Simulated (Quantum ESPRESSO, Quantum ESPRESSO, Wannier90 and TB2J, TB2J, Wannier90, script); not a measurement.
# TB2J couplings of FePt3 against self-consistent energies

Aim: exchange couplings of FePt3 from a Wannier model, and a test of them on the energies of other orders.

Main program and level: Quantum ESPRESSO, Wannier90 and TB2J; PBE, plane waves, collinear spins.

## 1. Set-up

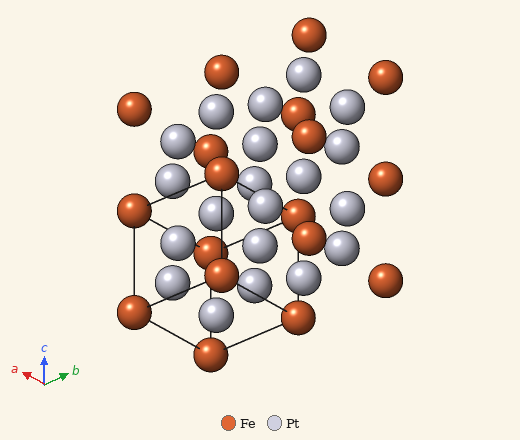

The starting structure, seen from a free direction (iron orange, platinum light grey). 1×2×2 cells are drawn. Some periodic images of atoms are drawn too.

Coordinates:

```cif
data_structure
_symmetry_space_group_name_H-M 'P 1'
_symmetry_Int_Tables_number 1
_cell_length_a 3.8640
_cell_length_b 3.8640
_cell_length_c 3.8640
_cell_angle_alpha 90.000
_cell_angle_beta 90.000
_cell_angle_gamma 90.000
_cell_volume 57.69
loop_
_atom_site_label
_atom_site_type_symbol
_atom_site_fract_x
_atom_site_fract_y
_atom_site_fract_z
_atom_site_occupancy
Fe1 Fe 0.00000 0.00000 0.00000 1
Pt2 Pt 0.00000 0.50000 0.50000 1
Pt3 Pt 0.50000 0.00000 0.50000 1
Pt4 Pt 0.50000 0.50000 0.00000 1
```

The cell is taken from the Crystallography Open Database. 

## 2. The magnetic state

Isotropic couplings come from the two spin channels of a collinear state, so this run has no spin–orbit coupling. It also sets the energy scale for the windows.

Starting order: parallel moments.

Contents of scf.in:

```
&control
  calculation = 'scf', prefix = 'w', outdir = './tmp', pseudo_dir = './pseudo'
/
&system
  ibrav = 0, nat = 4, ntyp = 2
  ecutwfc = 77
  occupations = 'smearing', smearing = 'fd', degauss = 0.003675
  nbnd = 55
  nspin = 2
  starting_magnetization(1) = 0.262
/
&electrons
  conv_thr = 1e-09, mixing_beta = 0.4, mixing_mode = 'plain', electron_maxstep = 100
/
CELL_PARAMETERS angstrom
 3.86400000 0.00000000 0.00000000
 0.00000000 3.86400000 0.00000000
 0.00000000 0.00000000 3.86400000
ATOMIC_SPECIES
 Fe 1.0 Fe.upf
 Pt 1.0 Pt.upf
ATOMIC_POSITIONS crystal
 Fe 0.00000000 0.00000000 0.00000000
 Pt 0.00000000 0.50000000 0.50000000
 Pt 0.50000000 0.00000000 0.50000000
 Pt 0.50000000 0.50000000 0.00000000
K_POINTS automatic
 6 6 6 0 0 0
```

On the command line:

```console
OMP_NUM_THREADS=1 mpirun -n 4 pw.x -nk 4 -in scf.in > scf.out
```

Numbers of over 12 decimals in the logs are rounded to 6 here.

What it wrote:

```text
[excerpt: banner, timings and solver notes left out]
Program PWSCF v.7.5 starts
     bravais-lattice index     =            0
     lattice parameter (alat)  =       7.3019  a.u.
     unit-cell volume          =     389.3211 (a.u.)^3
     number of atoms/cell      =            4
     number of atomic types    =            2
     number of electrons       =        70.00
     number of Kohn-Sham states=           55
     kinetic-energy cutoff     =      77.0000  Ry
     charge density cutoff     =     308.0000  Ry
     scf convergence threshold =      1.0E-09
     mixing beta               =       0.4000
     number of iterations used =            8  plain     mixing
     Exchange-correlation= PBE
                           (   1   4   3   4   0   0   0)
     celldm(1)=   7.301902  celldm(2)=   0.000000  celldm(3)=   0.000000
     celldm(4)=   0.000000  celldm(5)=   0.000000  celldm(6)=   0.000000
     crystal axes: (cart. coord. in units of alat)
               a(1) = (   1.000000   0.000000   0.000000 )
               a(2) = (   0.000000   1.000000   0.000000 )
               a(3) = (   0.000000   0.000000   1.000000 )
     reciprocal axes: (cart. coord. in units 2 pi/alat)
               b(1) = (  1.000000  0.000000  0.000000 )
               b(2) = (  0.000000  1.000000  0.000000 )
               b(3) = (  0.000000  0.000000  1.000000 )
     PseudoPot. # 1 for Fe read from file:
     ./pseudo/Fe.upf
     Pseudo is Norm-conserving + core correction, Zval = 16.0
     Generated using ONCVPSP code by D. R. Hamann
     PseudoPot. # 2 for Pt read from file:
     ./pseudo/Pt.upf
     Pseudo is Norm-conserving + core correction, Zval = 18.0
     Generated using ONCVPSP code by D. R. Hamann
     atomic species   valence    mass     pseudopotential
     Fe               16.00     1.00000     Fe( 1.00)
     Pt               18.00     1.00000     Pt( 1.00)
     Starting magnetic structure
     atomic species   magnetization
     Fe              0.262
     Pt              0.000
     48 Sym. Ops., with inversion, found
   Cartesian axes
     site n.     atom                  positions (alat units)
         1        Fe     tau(   1) = (   0.0000000   0.0000000   0.0000000  )
         2        Pt     tau(   2) = (   0.0000000   0.5000000   0.5000000  )
         3        Pt     tau(   3) = (   0.5000000   0.0000000   0.5000000  )
[... cut ...]
    19.0881  19.4826  19.5990  19.7953  20.0189  20.5462  20.7819  21.0851
    22.6063  23.0332  23.1553  23.1795  23.2098  23.4854  25.2242  25.2270
    28.0777  28.6715  30.6377  31.3790  37.6849  37.9191  37.9282  38.2768
    38.7395  40.0261  40.6834  41.0160  41.9814  42.5295  42.6652
          k = 0.3333-0.5000-0.5000 (  4468 PWs)   bands (ev):
   -76.1554 -76.1554 -76.1554 -63.7326 -30.5950 -30.4474 -30.4292 -30.4292
   -30.1744 -30.1463 -30.1322 -30.1322 -30.1109 -29.6834 -29.6801 -29.6801
    15.6911  15.6911  15.7019  15.7711  18.4701  18.4701  18.7520  19.2227
    19.3256  19.3256  19.7998  20.3355  20.7317  20.7317  20.8554  21.1643
    22.3980  23.0153  23.0153  23.3712  23.7815  23.7815  23.9667  24.1259
    28.8618  28.8618  29.0660  30.4331  37.5363  37.6765  37.8062  37.8062
    40.0066  40.7805  40.7805  41.0538  42.5947  42.5947  42.6159
          k =-0.5000-0.5000-0.5000 (  4416 PWs)   bands (ev):
   -76.1554 -76.1554 -76.1554 -63.7324 -30.6226 -30.4528 -30.4528 -30.4528
   -30.1461 -30.1461 -30.1107 -30.1107 -30.1107 -29.6773 -29.6773 -29.6773
    15.4739  15.5248  15.5248  15.5248  18.5418  18.5418  18.5418  19.4321
    19.4321  19.4321  20.1895  20.1895  21.6837  21.6837  21.6837  21.9386
    22.7527  22.7527  22.7527  23.3230  23.3230  23.3230  23.5701  23.5701
    28.2040  28.2040  28.2040  29.9642  37.1802  37.3804  37.3804  37.3804
    40.9619  40.9619  40.9619  41.8983  41.8983  43.4247  43.4247
     the Fermi energy is    22.4468 ev
!    total energy              =   -1034.28905089 Ry
     estimated scf accuracy    <          5.8E-10 Ry
     smearing contrib. (-TS)   =      -0.00226815 Ry
     internal energy E=F+TS    =   -1034.28678273 Ry
     The total energy is F=E-TS. E is the sum of the following terms:
     one-electron contribution =    -264.51802406 Ry
     hartree contribution      =     178.73677714 Ry
     xc contribution           =    -178.40199778 Ry
     ewald contribution        =    -770.10353804 Ry
     total magnetization       =     4.61 Bohr mag/cell
     absolute magnetization    =     4.76 Bohr mag/cell
     convergence has been achieved in  14 iterations
     XML data file, charge density, pseudopotentials, collected wavefunctions
     Called by init_run:
     Called by electrons:
     Called by c_bands:
     Called by *egterg:
     Called by h_psi:
                                        0.00s GPU  (     462 calls)
     General routines
     Parallel routines
=------------------------------------------------------------------------------=
   JOB DONE.
=------------------------------------------------------------------------------=
=------------------------------------------------------------------------------=
   JOB DONE.
=------------------------------------------------------------------------------=
```

It took 48 s on 4 MPI ranks of Arm Neoverse V2, shared host.

This step gave:

- Fermi energy: 22.45 eV
- magnetization: 4.61 μB
- absolute magnetization: 4.76 μB

Spin moment in the sphere by atom:

| atom | spin moment in the sphere (μB) |
| --- | --- |
| Fe1 | 3.37 |
| Pt2 | 0.43 |
| Pt3 | 0.43 |
| Pt4 | 0.43 |

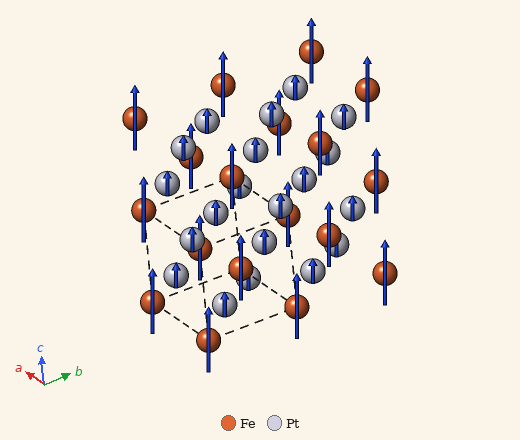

Spin moment in the sphere as arrows, the longest 3.37 μB. Up and down stand for the sign. Arrows give size and sign along the axis of quantisation, drawn up and down the page. Each arrow also spans its atom, so small moments look longer than they are. 1×2×2 cells are drawn. Some periodic images of atoms are drawn too.

The run ends ferromagnetic, in the typed pattern.

## 3. Non-self-consistent run

This interface needs every point of a uniform mesh, without symmetry, and many empty states for the outer window.

Contents of nscf.in:

```
&control
  calculation = 'nscf', prefix = 'w', outdir = './tmp', pseudo_dir = './pseudo', verbosity = 'low'
/
&system
  ibrav = 0, nat = 4, ntyp = 2
  ecutwfc = 77
  occupations = 'smearing', smearing = 'fd', degauss = 0.003675
  nbnd = 90
  nspin = 2
  starting_magnetization(1) = 0.262
  nosym = .true., noinv = .true.
/
&electrons
  conv_thr = 1e-09, mixing_beta = 0.4, mixing_mode = 'plain', electron_maxstep = 100, diago_full_acc = .true.
/
CELL_PARAMETERS angstrom
 3.86400000 0.00000000 0.00000000
 0.00000000 3.86400000 0.00000000
 0.00000000 0.00000000 3.86400000
ATOMIC_SPECIES
 Fe 1.0 Fe.upf
 Pt 1.0 Pt.upf
ATOMIC_POSITIONS crystal
 Fe 0.00000000 0.00000000 0.00000000
 Pt 0.00000000 0.50000000 0.50000000
 Pt 0.50000000 0.00000000 0.50000000
 Pt 0.50000000 0.50000000 0.00000000
K_POINTS crystal
64
 0.0000000000 0.0000000000 0.0000000000 0.01562500
 0.0000000000 0.0000000000 0.2500000000 0.01562500
 0.0000000000 0.0000000000 0.5000000000 0.01562500
 ... (the rest of the uniform mesh)
```

On the command line:

```console
OMP_NUM_THREADS=1 mpirun -n 4 pw.x -nk 4 -in nscf.in > nscf.out
```

What it wrote:

```text
[excerpt: banner, timings and solver notes left out]
[banner, memory and clock lines left out]
     bravais-lattice index     =            0
     lattice parameter (alat)  =       7.3019  a.u.
     unit-cell volume          =     389.3211 (a.u.)^3
     number of atoms/cell      =            4
     number of atomic types    =            2
     number of electrons       =        70.00
     number of Kohn-Sham states=           90
     kinetic-energy cutoff     =      77.0000  Ry
     charge density cutoff     =     308.0000  Ry
[...]
new r_m :   0.2917 (alat units)  2.1298 (a.u.) for type    2
     The potential is recalculated from file :
     ./tmp/w.save/charge-density
     Starting wfcs are   40 randomized atomic wfcs +   50 random wfcs
     Band Structure Calculation
     End of band structure calculation
     Number of k-points >= 100: set verbosity='high' to print the bands.
     the Fermi energy is    22.4559 ev
     (compare with:    22.4468 eV, computed in scf)
     XML data file, pseudopotentials, collected wavefunctions
                                        0.00s GPU  (    1213 calls)
                                        0.00s GPU  (    1213 calls)
```

Run time: 3 min. Hardware: 4 MPI ranks; 12 min of CPU time.

## 4. The interface to Wannier90, spin up

Overlaps and projections are written for Wannier90; the same call with spin_component = 'down' serves the other channel.

Contents of pw2wan.in:

```
&inputpp
  outdir = './tmp', prefix = 'w', seedname = 'w_up'
  write_mmn = .true., write_amn = .true., spin_component = 'up'
/
```

On the command line:

```console
OMP_NUM_THREADS=1 mpirun -n 4 pw2wannier90.x -in pw2wan.in > pw2wannier90_up.out
```

What it wrote:

```text
[excerpt: banner, timings and solver notes left out]
[banner, memory and clock lines left out]
     Reading nscf_save data
     ./tmp/w.save/
     IMPORTANT: XC functional enforced from input :
     Exchange-correlation= PBE
                           (   1   4   3   4   0   0   0)
     Any further DFT definition will be discarded
     Please, verify this is what you really want
     Reading collected, re-writing distributed wavefunctions
      Spin CASE ( up )
  Wannier mode is: standalone
  -----------------
  *** Reading nnkp
  -----------------
[...]
[... cut ...]
    0.500000    0.500000    0.000000  2  4  1    1.000000
    0.500000    0.500000    0.000000  2  5  1    1.000000
  Reading data about k-point neighbours
  All neighbours are found
  Opening pp-files
  *** Compute  A projections
  Number of local k points =      128
  AMN calculated
  ---------------
  *** Compute  M
  ---------------
  Number of local k points =      128
  MMN calculated
  *** Orbital terms are not computed
  *** SHC terms are not computed
  ----------------
  *** Write bands
  ----------------
  *** Plot info is not printed
  *** Parity info is not printed
  ------------
  *** Stop pp
  ------------
     Internal routines:
     Internal routines:
```

Elapsed: 29 s, on 4 MPI ranks.

## 5. Wannier90, spin up

The subspace is chosen for smoothness across the zone with the frozen states kept; with no localisation steps the functions are the projections of the trial orbitals on that subspace.

Contents of w_up.win:

```
num_wann = 36
num_bands = 74
exclude_bands = 1-16
dis_win_max = 65.94
dis_froz_max = 25.45
dis_num_iter = 200
dis_conv_tol = 1e-7
dis_mix_ratio = 0.8
num_iter = 0
conv_tol = 1e-6
conv_window = 4
num_print_cycles = 50
guiding_centres = true
write_hr = true
write_xyz = true
begin projections
f=0.000000,0.000000,0.000000:s;p;d
f=0.000000,0.500000,0.500000:s;p;d
f=0.500000,0.000000,0.500000:s;p;d
f=0.500000,0.500000,0.000000:s;p;d
end projections
begin unit_cell_cart
ang
 3.86400000 0.00000000 0.00000000
 0.00000000 3.86400000 0.00000000
 0.00000000 0.00000000 3.86400000
end unit_cell_cart
begin atoms_frac
Fe 0.00000000 0.00000000 0.00000000
Pt 0.00000000 0.50000000 0.50000000
Pt 0.50000000 0.00000000 0.50000000
Pt 0.50000000 0.50000000 0.00000000
end atoms_frac
mp_grid = 4 4 4
begin kpoints
 0.0000000000 0.0000000000 0.0000000000
 0.0000000000 0.0000000000 0.2500000000
 0.0000000000 0.0000000000 0.5000000000
 ... (the rest of the uniform mesh)
end kpoints
```

On the command line:

```console
OMP_NUM_THREADS=1 mpirun -n 4 wannier90.x w_up > wannier90_up.out
```

What it wrote:

```text
[excerpt: banners, tables of k-points and intermediate centres left out]
                                    SYSTEM
                                    ------
                              Lattice Vectors (Ang)
                    a_1     3.864000   0.000000   0.000000
                    a_2     0.000000   3.864000   0.000000
                    a_3     0.000000   0.000000   3.864000
                   Unit Cell Volume:      57.69144  (Ang^3)
                        Reciprocal-Space Vectors (Ang^-1)
                    b_1     1.626083   0.000000   0.000000
[...]
 All done: wannier90 exiting
```

This step gave:

```
gauge-invariant spread : 26.06 Å²
diagonal spread        : 0 Å²
off-diagonal spread    : 19.66 Å²
total spread           : 45.72 Å²
```

Interpolated by postw90 (geninterp) along a path through the zone, the model misses the run's bands near the Fermi energy by 6.3 meV r.m.s. (32 meV at most).

## 6. Wannier90, spin down

w_dn.win is the same file as w_up.win; the overlaps are those of the other spin channel.

On the command line:

```console
OMP_NUM_THREADS=1 mpirun -n 4 wannier90.x w_dn > wannier90_dn.out
```

What it wrote:

```text
[excerpt: banners, tables of k-points and intermediate centres left out]
                                    SYSTEM
                                    ------
                              Lattice Vectors (Ang)
                    a_1     3.864000   0.000000   0.000000
                    a_2     0.000000   3.864000   0.000000
                    a_3     0.000000   0.000000   3.864000
                   Unit Cell Volume:      57.69144  (Ang^3)
                        Reciprocal-Space Vectors (Ang^-1)
                    b_1     1.626083   0.000000   0.000000
[...]
 All done: wannier90 exiting
```

Numbers from this step:

```yaml
gauge_invariant_spread: 26.49 Å²
diagonal_spread: 0 Å²
off_diagonal_spread: 19.92 Å²
total_spread: 46.40 Å²
```

Interpolated by postw90 (geninterp) along a path through the zone, the model misses the run's bands near the Fermi energy by 4.6 meV r.m.s. (24 meV at most).

## 7. Couplings by TB2J, mesh 7×7×7

TB2J builds Green's functions from the two spin models and rotates the on-site exchange splitting of each magnetic atom.

On the command line:

```console
OMP_NUM_THREADS=1 wann2J.py --posfile POSCAR --efermi 22.4468 --kmesh 7 7 7 --elements Fe --prefix_up w_up --prefix_down w_dn --emin -11.4 --nz 60 --rcut 8 --np 1 --output_path TB2J_results > tb2j.out
```

What it wrote:

```text
TB2J version 0.9.22
Copyright (C) 2018-2026  TB2J group.
This software is distributed with the 2-Clause BSD License, without any warranty. For more details, see the LICENSE file delivered with this software.
Reading atomic structure from file ./POSCAR.
Reading Wannier90 hamiltonian: spin up.
Reading Wannier90 hamiltonian: spin down.
Starting to calculate exchange.
Using CPU for calculation.
starting to prepare eigenvalues and eigenvectors for 343 k-points...
Finished preparing eigenvalues and eigenvectors.
starting to prepare eigenvalues and eigenvectors for 343 k-points...
Finished preparing eigenvalues and eigenvectors.
A gap is found at -10.978422, set emin to it.
Green's function Calculation started.
All calculation finished. The results are in TB2J_results directory.
```

The first shells (meV; mean, least and largest); the sums below use all pairs:

| pair | distance (Å) | pairs | mean | least | largest |
| --- | --- | --- | --- | --- | --- |
| Fe-Fe | 3.864 | 6 | -0.915 | -0.915 | -0.915 |
| Fe-Fe | 5.465 | 12 | -3.75 | -3.75 | -3.74 |
| Fe-Fe | 6.693 | 8 | 1.27 | 1.27 | 1.27 |

(Part 1 of 2 ends here.)

[Logs and program files are shortened in this print: banners, set-up blocks, solver, clock and traceback lines can be left out without a mark of their own.]

[Logs are printed without paths, hosts, clocks, repeated set-up lines and the standing remarks that a program may print on its own settings, such as how far it seeks lower states.]

[Hosts, paths, dates, database ids (printed as entryN), source tags and the programs' standing remarks are cut or masked in the printed files.]

[Where a cell is said to come from a database of computed structures, the database is the Materials Project.]

[Lattice constants of own cells that a recipe calls measured were typed without a cited source.]
